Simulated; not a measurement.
## Single-point calculation, with input and output: CH₃ISi

- system: CH₃ISi
- method: RKS r2SCAN-D4/def2-TZVPP

The geometry comes from this level: PBE0-D4/def2-TZVP.

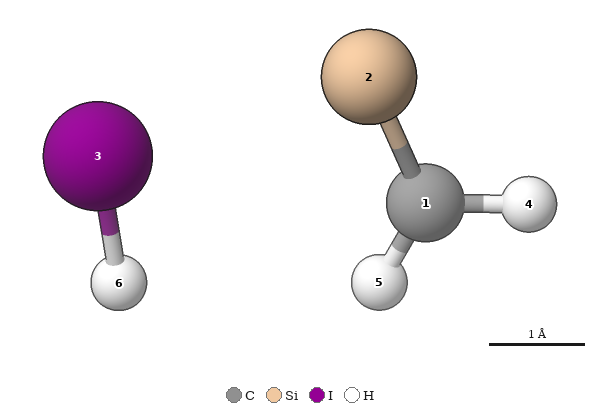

Fig. 1: The structure as given in the input (ball-and-stick view, seen at a tilt; atoms are numbered from 1 in the order of the input).

## Input
```yaml
crystal:
  periodic: [false, false, false]
  atoms:
    - {symbol: C, position_ang: [-0.101226, 0.189441, -0.672684]}
    - {symbol: Si, position_ang: [-0.148815, 0.246846, 1.042098]}
    - {symbol: I, position_ang: [1.039086, -2.469692, 1.376994]}
    - {symbol: H, position_ang: [-0.488529, 1.085698, -1.165681]}
    - {symbol: H, position_ang: [0.237991, -0.561683, -1.377466]}
    - {symbol: H, position_ang: [1.218566, -2.842804, -0.182518]}
basis:
  gaussian: {orbitals: def2-TZVPP}
hamiltonian: {xc: r2scan, dispersion: d4}
```

Run as:
```bash
dft run in.yaml --threads 2 --pin off --events-out ev --progress --plain --max-ram 4352MiB
```

## The program's output
```
Functional definition: r2SCAN
  name "r2SCAN"
  cite "Furness, Kaplan, Ning, Perdew & Sun, J. Phys. Chem. Lett. 11, 8208 (2020) doi:10.1021/acs.jpclett.0c02405"
  cite "Furness, Kaplan, Ning, Perdew & Sun, J. Phys. Chem. Lett. 11, 9248 (2020) doi:10.1021/acs.jpclett.0c03077"
  parent r2scan
  parameter k0 = 0.174
  parameter k1 = 0.065
  parameter a1 = 4.9479
  exchange = r2scan_x(k0 = k0, k1 = k1, a1 = a1)
  correlation = r2scan_c
1012 factors; their error is unknown
mean field evaluation 1: about -17051.1213 eV, gradient 7.1e1 eV
mean field evaluation 2: about -16938.9366 eV, gradient 1.5e2 eV
mean field evaluation 4: about -17063.8229 eV, gradient 1.4e1 eV
mean field evaluation 8: about -17064.4319 eV, gradient 1.3e-1 eV
mean field evaluation 16: about -17064.4022 eV, gradient 2.3e-4 eV
mean field -17064.40219070 eV, -627.1052138408 hartree, gradient 6.7e-5 eV, S^2 0.000000; 0 other end points of the search recorded, 0 dependent functions left out
reference -17064.40220120 eV, -627.1052142269 hartree; 24, 24 occupied and 141, 141 virtual orbitals, 1012 factors
Total energy: -17064.43422483 eV, -627.1063910735 hartree
```

## Results in brief

- outcome: converged
- total energy: −17064.4342 eV
- mean-field energy: −17064.4022 eV
- dispersion energy: −0.0320 eV
- SCF solution under orbital rotations: stable
- hardware: 2 threads of Intel Xeon @ 2.50GHz, 11 GiB of memory available, shared host
- wall time: 2.9 s (CPU time 5.3 s)
- peak memory: 0.21 GiB
